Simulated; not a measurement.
**NaAs (singlet): from Hartree-Fock to the top rungs at distance As1–Na2 = 3.346 Å, cc-pVDZ**

Aim: climb from Hartree-Fock through coupled cluster and multireference methods for NaAs (singlet) at one geometry and basis, and see what each rung misses.

Method: cc-pVDZ, core rule «outside noble gas», up to 19 orbitals frozen; program: unnamed code, Gaussian basis.

Plan: UHF; CCSD(T) on RHF; CCSD(T) on UHF; BCCD(T) on RHF; CISD; CCSDT(Q) on RHF; CCSDT(Q) on UHF; CCSDTQ on RHF; CASSCF and MRCISD+Q, 2 electrons in 2 orbitals; CASSCF and NEVPT2, 2 electrons in 2 orbitals; Full CI.

69 further runs of the same task are left out: 50 for a known fault of the program, 12 that didn't finish, 7 set aside as unsound or not needed. Runs told in other sessions of the task aren't counted.

## (1) The geometry

The geometry derives from a PBE0/def2-TZVP stationary point (not a proven minimum). One bond is set to the value named and the two fragments are kept rigid. No spin-orbit coupling is included. The filled d shell of As may be among the frozen orbitals whatever the setting's name suggests.

2 atoms, charge 0, spin multiplicity 1.

Atoms are counted from 1 here; the program's logs count them from 0.

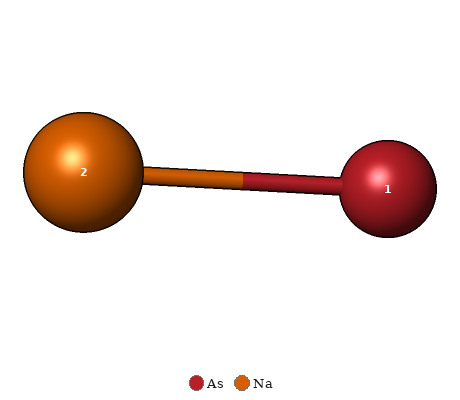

The geometry (arsenic red, sodium orange); atoms are numbered from 1 in the order of the file.

In the tables R marks a restricted determinant and U an unrestricted one; 'pair' is the active space of 2 electrons in 2 orbitals; energies count from the table's Hartree-Fock row.

## (2) UHF

in.yaml

```yaml
crystal:
  periodic: [false, false, false]
  atoms:
    - {symbol: As, position_ang: [0.000000, 0.000000, 0.000000]}
    - {symbol: Na, position_ang: [0.000000, 0.000000, 3.346000]}
basis:
  gaussian: {orbitals: cc-pVDZ}
magnetization: {spin_polarized: true, initial_magnetization: 0}
hamiltonian: {xc: hf}
output: {orbitals: {seedname: orbitals}}
```

Launch:

```console
$ dft run in.yaml --threads 1 --pin off --events-out ev --progress --plain --max-ram 2393MiB
```

The program printed:

```text
Functional definition: HF
  name "HF"
  cite "Fock, Z. Phys. 61, 126 (1930) doi:10.1007/BF01340294"
  parent pbe
  exchange = exact_x
  correlation = 0
496 factors; integrals over basis functions are off by at most 3.6e-4 eV
mean field evaluation 1: about -65196.7529 eV, gradient 4.5e0 eV
mean field evaluation 2: about -65196.7561 eV, gradient 4.5e0 eV
mean field evaluation 4: about -65197.0180 eV, gradient 3.3e-1 eV
mean field evaluation 8: about -65197.0199 eV, gradient 5.2e-4 eV
mean field evaluation 16: about -65197.0206 eV, gradient 5.0e-1 eV
mean field evaluation 32: about -65198.4211 eV, gradient 2.3e-5 eV
mean field evaluation 64: about -65196.7529 eV, gradient 4.5e0 eV
mean field evaluation 96: about -65198.2984 eV, gradient 1.0e0 eV
mean field evaluation 128: about -65197.0521 eV, gradient 4.9e0 eV
mean field evaluation 160: about -65195.0534 eV, gradient 6.8e0 eV
mean field evaluation 192: about -65198.3809 eV, gradient 5.6e-1 eV
mean field evaluation 224: about -65195.6200 eV, gradient 1.4e0 eV
mean field evaluation 256: about -65196.7970 eV, gradient 2.7e0 eV
mean field evaluation 288: about -65197.6307 eV, gradient 7.8e-3 eV
mean field evaluation 320: about -65198.3843 eV, gradient 8.4e-1 eV
mean field -65198.42110813 eV, -2395.9977826468 hartree, gradient 6.7e-6 eV, S^2 1.441158; 14 other end points of the search recorded, 0 dependent functions left out
reference -65198.42110813 eV, -2395.9977826468 hartree; 22, 22 occupied and 23, 23 virtual orbitals, 496 factors
Total energy: -65198.42110813 eV, -2395.9977826468 hartree
```

Wall time 4.1 s (1 thread of AMD EPYC 7B13, shared host).

From the report: ⟨S²⟩ of the determinant 1.441 (pure singlet: 0.00). The determinant of HF (⟨S²⟩ 1.44) is far from a pure spin state, so its energy mixes those of several spin states; that is harmless only where they are near-degenerate.

The unrestricted solution breaks the spin symmetry, so the restricted determinant is unstable here.

## (3) CCSD(T) on RHF

in.yaml

```yaml
crystal:
  periodic: [false, false, false]
  atoms:
    - {symbol: As, position_ang: [0.000000, 0.000000, 0.000000]}
    - {symbol: Na, position_ang: [0.000000, 0.000000, 3.346000]}
basis:
  gaussian: {orbitals: cc-pVDZ}
magnetization: {spin_polarized: false}
correlation: {method: ccsd_t, electrons: outside_noble_gas}
```

The command is unchanged.

The program printed (excerpt; [...] marks lines left out):

```text
Functional definition: HF
  name "HF"
  cite "Fock, Z. Phys. 61, 126 (1930) doi:10.1007/BF01340294"
  parent pbe
[...]
496 factors; integrals over basis functions are off by at most 3.6e-4 eV
[...]
mean field -65197.01986170 eV, -2395.9462877903 hartree, gradient 1.9e-6 eV, S^2 0.000000; 8 other end points of the search recorded, 0 dependent functions left out; unrestricted orbitals would lower it
[...]
determinant -65197.01986170 eV, -2395.9462877903 hartree, with singles and doubles -65200.00443799 eV, -2396.0559689459 hartree
determinant -65195.66817531 eV, -2395.8966142315 hartree, with singles and doubles -65198.91520217 eV, -2396.0159402676 hartree
unrestricted determinant -65198.42110813 eV, -2395.9977826467 hartree, S^2 1.4412
19 core orbitals not correlated: weight in the atoms' cores, before any rotation towards them, 1.000 or more for the frozen orbitals, at most 0.000 for the correlated occupied ones
reference -65197.01986170 eV, -2395.9462877903 hartree; 3, 3 occupied and 23, 23 virtual orbitals, 496 factors
second order -2.32285971 eV of doubles, -0.00000000 eV of singles
cycle   1  -2.98025788 eV  change   -1.4e-2 eV  update   2.1e-2
[...]
cycle  16  -3.00851304 eV  change    8.8e-7 eV  update   4.4e-6
perturbative correction -0.14837944 eV, -0.0054528439 hartree
Total energy: -65200.17675418 eV, -2396.0623014491 hartree
```

It took 2.1 s on 1 thread of AMD EPYC 7B13, shared host.

From the report: correlation -3.1569 eV; T1 0.024; largest double amplitude 0.21.

## (4) CCSD(T) on UHF

Changes to in.yaml since step 3:

```diff
@@ -7,3 +7,3 @@
   gaussian: {orbitals: cc-pVDZ}
-magnetization: {spin_polarized: false}
+magnetization: {spin_polarized: true, initial_magnetization: 0}
 correlation: {method: ccsd_t, electrons: outside_noble_gas}
```

The command is unchanged.

The program printed (excerpt; [...] marks lines left out):

```text
Functional definition: HF
  name "HF"
  cite "Fock, Z. Phys. 61, 126 (1930) doi:10.1007/BF01340294"
  parent pbe
[...]
496 factors; integrals over basis functions are off by at most 3.6e-4 eV
[...]
mean field -65198.42110813 eV, -2395.9977826468 hartree, gradient 1.2e-6 eV, S^2 1.441162; 38 other end points of the search recorded, 0 dependent functions left out
determinant -65198.42110813 eV, -2395.9977826468 hartree, with singles and doubles -65200.91068809 eV, -2396.0892730227 hartree
determinant -65197.85599764 eV, -2395.9770152191 hartree, with singles and doubles -65199.92035974 eV, -2396.0528791273 hartree
determinant -65197.63072015 eV, -2395.9687364240 hartree, with singles and doubles -65200.06245497 eV, -2396.0581010307 hartree
determinant -65197.03441388 eV, -2395.9468225728 hartree, with singles and doubles -65199.99582566 eV, -2396.0556524487 hartree
[...]
determinant -65198.42110813 eV, -2395.9977826468 hartree, with singles and doubles -65200.97360951 eV, -2396.0915853421 hartree
determinant -65198.36980548 eV, -2395.9958973090 hartree, with singles and doubles -65200.98346274 eV, -2396.0919474417 hartree
19 core orbitals not correlated: weight in the atoms' cores, before any rotation towards them, 1.000 or more for the frozen orbitals, at most 0.000 for the correlated occupied ones
reference -65198.36980549 eV, -2395.9958973095 hartree; 3, 3 occupied and 23, 23 virtual orbitals, 496 factors
second order -1.94527153 eV of doubles, -0.00000000 eV of singles
cycle   1  -2.61366963 eV  change   -1.2e-5 eV  update   4.8e-5
[...]
cycle   4  -2.61365988 eV  change    1.3e-6 eV  update   4.1e-6
perturbative correction -0.20203215 eV, -0.0074245444 hartree
WARN: the results are in doubt because among natural orbitals full CI differs from the method by +0.787 eV
Total energy: -65201.18549751 eV, -2396.0993720827 hartree
In doubt: among natural orbitals full CI differs from the method by +0.787 eV
```

It took 20 s on 1 thread of AMD EPYC 7B13, shared host.

From the report: ⟨S²⟩ of the determinant 1.019 (pure singlet: 0.00); correlation -2.8157 eV; T1 0.033; largest double amplitude 0.26. The determinant of CCSD(T) (⟨S²⟩ 1.02) is far from a pure spin state, so its energy mixes those of several spin states; high orders of coupled cluster remove much of that, low ones don't. The program marks this result as in doubt; its last lines say why.

## (5) BCCD(T) on RHF

in.yaml

```yaml
crystal:
  periodic: [false, false, false]
  atoms:
    - {symbol: As, position_ang: [0.000000, 0.000000, 0.000000]}
    - {symbol: Na, position_ang: [0.000000, 0.000000, 3.346000]}
basis:
  gaussian: {orbitals: cc-pVDZ}
magnetization: {spin_polarized: false}
correlation: {method: bccd_t, electrons: outside_noble_gas}
```

The command is unchanged.

The program printed (excerpt; [...] marks lines left out):

```text
Functional definition: HF
  name "HF"
  cite "Fock, Z. Phys. 61, 126 (1930) doi:10.1007/BF01340294"
  parent pbe
[...]
496 factors; integrals over basis functions are off by at most 3.6e-4 eV
[...]
mean field -65197.01986170 eV, -2395.9462877903 hartree, gradient 1.9e-6 eV, S^2 0.000000; 8 other end points of the search recorded, 0 dependent functions left out; unrestricted orbitals would lower it
[...]
determinant -65197.01986170 eV, -2395.9462877903 hartree, with singles and doubles -65200.00443799 eV, -2396.0559689459 hartree
determinant -65195.66817531 eV, -2395.8966142315 hartree, with singles and doubles -65198.91520217 eV, -2396.0159402676 hartree
unrestricted determinant -65198.42110813 eV, -2395.9977826467 hartree, S^2 1.4412
19 core orbitals not correlated: weight in the atoms' cores, before any rotation towards them, 1.000 or more for the frozen orbitals, at most 0.000 for the correlated occupied ones
reference -65197.01986170 eV, -2395.9462877903 hartree; 3, 3 occupied and 23, 23 virtual orbitals, 496 factors
second order -2.32285971 eV of doubles, -0.00000000 eV of singles
cycle   1  -2.97631893 eV  change   -1.0e-2 eV  update   2.2e-2
[...]
cycle  18  -3.00522515 eV  change   -7.1e-7 eV  update   2.0e-6
perturbative correction -0.14992070 eV, -0.0055094841 hartree
Total energy: -65200.17500756 eV, -2396.0622372618 hartree
```

Wall time 2.3 s (1 thread of AMD EPYC 7B13, shared host).

From the report: correlation -3.1551 eV; largest double amplitude 0.18.

## (6) CISD

Changes to in.yaml since step 5:

```diff
@@ -7,3 +7,2 @@
   gaussian: {orbitals: cc-pVDZ}
-magnetization: {spin_polarized: false}
-correlation: {method: bccd_t, electrons: outside_noble_gas}
+correlation: {active_space: {ras: {orbitals: [3, 0, 23], electrons: 6, max_holes: 2, max_particles: 2}, fixed_orbitals: true}}
```

The command is unchanged.

The program printed:

```text
Functional definition: HF
  name "HF"
  cite "Fock, Z. Phys. 61, 126 (1930) doi:10.1007/BF01340294"
  parent pbe
  exchange = exact_x
  correlation = 0
496 factors; integrals over basis functions are off by at most 3.6e-4 eV
mean field evaluation 1: about -65196.7256 eV, gradient 6.4e0 eV
mean field evaluation 2: about -65196.7392 eV, gradient 6.5e0 eV
mean field evaluation 4: about -65197.0134 eV, gradient 4.6e-1 eV
mean field evaluation 8: about -65197.0198 eV, gradient 2.6e-2 eV
mean field evaluation 16: about -65176.1694 eV, gradient 4.1e1 eV
mean field evaluation 32: about -65197.0199 eV, gradient 1.7e-6 eV
mean field evaluation 64: about -65195.6682 eV, gradient 1.3e-2 eV
mean field evaluation 96: about -65196.7004 eV, gradient 4.3e0 eV
mean field -65197.01986170 eV, -2395.9462877903 hartree, gradient 1.9e-6 eV, S^2 0.000000; 8 other end points of the search recorded, 0 dependent functions left out
reference -65197.01986170 eV, -2395.9462877903 hartree; 22, 22 occupied and 23, 23 virtual orbitals, 496 factors
state -65199.83568359 eV, -2396.0497673360 hartree
Total energy: -65199.83568359 eV, -2396.0497673360 hartree
```

It took 1.6 s on 1 thread of AMD EPYC 7B13, shared host.

From the report: 1,762 determinants.

## (7) CCSDT(Q) on RHF

in.yaml

```yaml
crystal:
  periodic: [false, false, false]
  atoms:
    - {symbol: As, position_ang: [0.000000, 0.000000, 0.000000]}
    - {symbol: Na, position_ang: [0.000000, 0.000000, 3.346000]}
basis:
  gaussian: {orbitals: cc-pVDZ}
magnetization: {spin_polarized: false}
correlation: {method: ccsdt_q, electrons: outside_noble_gas}
```

The command is unchanged.

The program printed (excerpt; [...] marks lines left out):

```text
Functional definition: HF
  name "HF"
  cite "Fock, Z. Phys. 61, 126 (1930) doi:10.1007/BF01340294"
  parent pbe
[...]
838 factors; integrals over basis functions are off by at most 1.9e-7 eV
[...]
mean field -65197.01988798 eV, -2395.9462887560 hartree, gradient 1.9e-6 eV, S^2 0.000000; 8 other end points of the search recorded, 0 dependent functions left out; unrestricted orbitals would lower it
[...]
determinant -65197.01988798 eV, -2395.9462887560 hartree, with singles and doubles -65200.00447047 eV, -2396.0559701395 hartree
determinant -65195.66820774 eV, -2395.8966154235 hartree, with singles and doubles -65198.91523392 eV, -2396.0159414345 hartree
unrestricted determinant -65198.42113466 eV, -2395.9977836218 hartree, S^2 1.4412
19 core orbitals not correlated: weight in the atoms' cores, before any rotation towards them, 1.000 or more for the frozen orbitals, at most 0.000 for the correlated occupied ones
reference -65197.01988798 eV, -2395.9462887560 hartree; 3, 3 occupied and 23, 23 virtual orbitals, 838 factors
second order -2.32286894 eV of doubles, -0.00000000 eV of singles
cycle   1  -2.70779602 eV  change   -3.8e-1 eV  update   8.4e-2
[...]
cycle  33  -3.31515389 eV  change    5.0e-8 eV  update   1.9e-7
perturbative correction -0.03259997 eV, -0.0011980268 hartree
WARN: these amplitudes may be one of several solutions (largest doubles amplitude 0.57, level shift 0.00 eV)
Total energy: -65200.36764184 eV, -2396.0693164412 hartree
```

Run time: 3.6 s. Hardware: 1 thread of AMD EPYC 7B13, shared host.

From the report: correlation -3.3478 eV; T1 0.035; largest double amplitude 0.57. The report flags that the cluster equations may have other roots.

## (8) CCSDT(Q) on UHF

Changes to in.yaml since step 7:

```diff
@@ -7,3 +7,3 @@
   gaussian: {orbitals: cc-pVDZ}
-magnetization: {spin_polarized: false}
+magnetization: {spin_polarized: true, initial_magnetization: 0}
 correlation: {method: ccsdt_q, electrons: outside_noble_gas}
```

Launched as before.

The program printed (excerpt; [...] marks lines left out):

```text
Functional definition: HF
  name "HF"
  cite "Fock, Z. Phys. 61, 126 (1930) doi:10.1007/BF01340294"
  parent pbe
[...]
838 factors; integrals over basis functions are off by at most 1.9e-7 eV
[...]
mean field -65198.42113466 eV, -2395.9977836218 hartree, gradient 1.2e-6 eV, S^2 1.441156; 36 other end points of the search recorded, 0 dependent functions left out
determinant -65198.42113466 eV, -2395.9977836218 hartree, with singles and doubles -65200.91071460 eV, -2396.0892739970 hartree
determinant -65197.85601881 eV, -2395.9770159974 hartree, with singles and doubles -65199.92038059 eV, -2396.0528798935 hartree
determinant -65197.63074803 eV, -2395.9687374488 hartree, with singles and doubles -65200.06248350 eV, -2396.0581020791 hartree
determinant -65197.03444028 eV, -2395.9468235431 hartree, with singles and doubles -65199.99585498 eV, -2396.0556535260 hartree
[...]
determinant -65198.42113466 eV, -2395.9977836218 hartree, with singles and doubles -65200.97363507 eV, -2396.0915862815 hartree
determinant -65198.36983337 eV, -2395.9958983342 hartree, with singles and doubles -65200.98349134 eV, -2396.0919484929 hartree
19 core orbitals not correlated: weight in the atoms' cores, before any rotation towards them, 1.000 or more for the frozen orbitals, at most 0.000 for the correlated occupied ones
reference -65198.36983337 eV, -2395.9958983342 hartree; 3, 3 occupied and 23, 23 virtual orbitals, 838 factors
second order -1.94527414 eV of doubles, -0.00000000 eV of singles
cycle   1  -2.29783974 eV  change   -3.5e-1 eV  update   7.6e-2
[...]
cycle  32  -3.14078225 eV  change   -1.9e-7 eV  update   1.9e-7
perturbative correction -0.06240409 eV, -0.0022933079 hartree
WARN: the results are in doubt because among natural orbitals full CI differs from the method by +1.297 eV
Total energy: -65201.57301971 eV, -2396.1136132607 hartree
In doubt: among natural orbitals full CI differs from the method by +1.297 eV
```

Wall time 29 s (1 thread of AMD EPYC 7B13, shared host).

From the report: ⟨S²⟩ of the determinant 1.019 (pure singlet: 0.00); correlation -3.2032 eV; T1 0.053; largest double amplitude 0.80. The determinant of CCSDT(Q) (⟨S²⟩ 1.02) is far from a pure spin state, so its energy mixes those of several spin states; high orders of coupled cluster remove much of that, low ones don't. Mind the lines of doubt at the end of the log.

## (9) CCSDTQ on RHF

in.yaml

```yaml
crystal:
  periodic: [false, false, false]
  atoms:
    - {symbol: As, position_ang: [0.000000, 0.000000, 0.000000]}
    - {symbol: Na, position_ang: [0.000000, 0.000000, 3.346000]}
basis:
  gaussian: {orbitals: cc-pVDZ}
magnetization: {spin_polarized: false}
correlation: {method: ccsdtq, electrons: outside_noble_gas}
```

Launched as before.

The program printed (excerpt; [...] marks lines left out):

```text
Functional definition: HF
  name "HF"
  cite "Fock, Z. Phys. 61, 126 (1930) doi:10.1007/BF01340294"
  parent pbe
[...]
838 factors; integrals over basis functions are off by at most 1.9e-7 eV
[...]
mean field -65197.01988798 eV, -2395.9462887560 hartree, gradient 1.9e-6 eV, S^2 0.000000; 8 other end points of the search recorded, 0 dependent functions left out; unrestricted orbitals would lower it
[...]
determinant -65197.01988798 eV, -2395.9462887560 hartree, with singles and doubles -65200.00447047 eV, -2396.0559701395 hartree
determinant -65195.66820774 eV, -2395.8966154235 hartree, with singles and doubles -65198.91523392 eV, -2396.0159414345 hartree
unrestricted determinant -65198.42113466 eV, -2395.9977836218 hartree, S^2 1.4412
19 core orbitals not correlated: weight in the atoms' cores, before any rotation towards them, 1.000 or more for the frozen orbitals, at most 0.000 for the correlated occupied ones
reference -65197.01988798 eV, -2395.9462887560 hartree; 3, 3 occupied and 23, 23 virtual orbitals, 838 factors
second order -2.32286894 eV of doubles, -0.00000000 eV of singles
cycle   1  -2.70779602 eV  change   -3.8e-1 eV  update   8.4e-2
[...]
cycle  10  -3.34206193 eV  change   -5.7e-8 eV  update   3.2e-7
WARN: these amplitudes may be one of several solutions (largest doubles amplitude 0.60, level shift 0.00 eV)
Total energy: -65200.36194991 eV, -2396.0691072666 hartree
```

Run time: 30 s. Hardware: 1 thread of AMD EPYC 7B13, shared host.

From the report: correlation -3.3421 eV; T1 0.036; largest double amplitude 0.60. The report flags that the cluster equations may have other roots.

## (10) CASSCF and MRCISD+Q, 2 electrons in 2 orbitals

Changes to in.yaml since step 9:

```diff
@@ -7,3 +7,2 @@
   gaussian: {orbitals: cc-pVDZ}
-magnetization: {spin_polarized: false}
-correlation: {method: ccsdtq, electrons: outside_noble_gas}
+correlation: {method: fic_mrcisd_q, electrons: outside_noble_gas, active_space: {window: {electrons: 2, orbitals: 2}}}
```

Launched as before.

The program printed (excerpt; [...] marks lines left out):

```text
Functional definition: HF
  name "HF"
  cite "Fock, Z. Phys. 61, 126 (1930) doi:10.1007/BF01340294"
  parent pbe
[...]
496 factors; integrals over basis functions are off by at most 3.6e-4 eV
[...]
mean field -65197.01986170 eV, -2395.9462877903 hartree, gradient 1.9e-6 eV, S^2 0.000000; 8 other end points of the search recorded, 0 dependent functions left out; unrestricted orbitals would lower it
reference -65197.01986170 eV, -2395.9462877903 hartree; 22, 22 occupied and 23, 23 virtual orbitals, 496 factors
state -65197.57075113 eV, -2395.9665326032 hartree
contracted CI cycle   1: correlation 0.00000000 eV, 0.0000000000 hartree, residual 1.01e1 eV
contracted CI cycle   2: correlation -2.49348463 eV, -0.0916338701 hartree, residual 1.63e0 eV
contracted CI cycle   3: correlation -2.57493187 eV, -0.0946270007 hartree, residual 4.92e-1 eV
[...]
contracted CI cycle  11: correlation -2.54584466 eV, -0.0935580657 hartree, residual 1.26e-2 eV
contracted CI cycle  12: correlation -2.54585102 eV, -0.0935582993 hartree, residual 4.98e-3 eV
contracted CI cycle  13: correlation -2.54585184 eV, -0.0935583296 hartree, residual 1.72e-3 eV
contracted CI cycle  14: correlation -2.54585196 eV, -0.0935583338 hartree, residual 7.11e-4 eV
contracted CI cycle  15: correlation -2.54585198 eV, -0.0935583346 hartree, residual 3.21e-4 eV
state -65197.37793952 eV, -2395.9594469075 hartree; corrected -65200.26006553 eV, -2396.0653630847 hartree
state -65197.57075113 eV, -2395.9665326032 hartree; corrected -65200.36912764 eV, -2396.0693710434 hartree
the orbitals are reached from a further start. From the first start the search ends at -65197.37793608 eV, -2395.9594467808 hartree
the orbitals are reached from those of the next higher spin: the first search ends at -65197.37793608 eV, -2395.9594467808 hartree
Total energy: -65200.36912764 eV, -2396.0693710434 hartree
```

It took 6 s on 1 thread of AMD EPYC 7B13, shared host.

From the report: 2 determinants; active occupations 1.00, 1.00.

[end of part 1 of 2]
